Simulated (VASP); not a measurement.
# Vibrational modes of PtS₂

PtS₂, trigonal, space group P3̄m1 (No. 164), a = 3.562 Å and c = 4.539 Å. Drawn are three of the zone-centre modes. The arrows give direction and relative size of each atom's displacement. Modes computed with LDA in VASP (14 × 14 × 10 k-points), at the computed lattice constants.

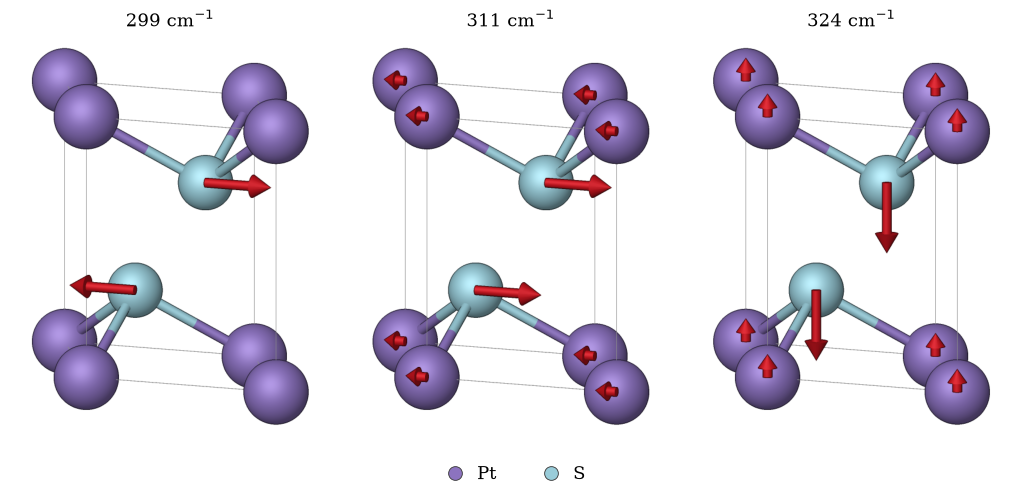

The mode at 299 cm⁻¹ is twofold, so the motion can also point elsewhere; in it the Pt atom stays at rest and the S atoms move. It absorbs no infrared light. The mode at 311 cm⁻¹ is twofold, so the motion can also point elsewhere; in it S has 75 % of the kinetic energy. The mode at 324 cm⁻¹: S has 75 % of the kinetic energy. It absorbs infrared light.

Measured cost: 7.4 min on 4 MPI ranks of Intel Xeon 6975P-C (Granite Rapids), shared host (VASP, DFPT phonons and dielectric response, LDA, PtS2, 3 atoms, k-mesh 14×14×10, cutoff 500 eV).
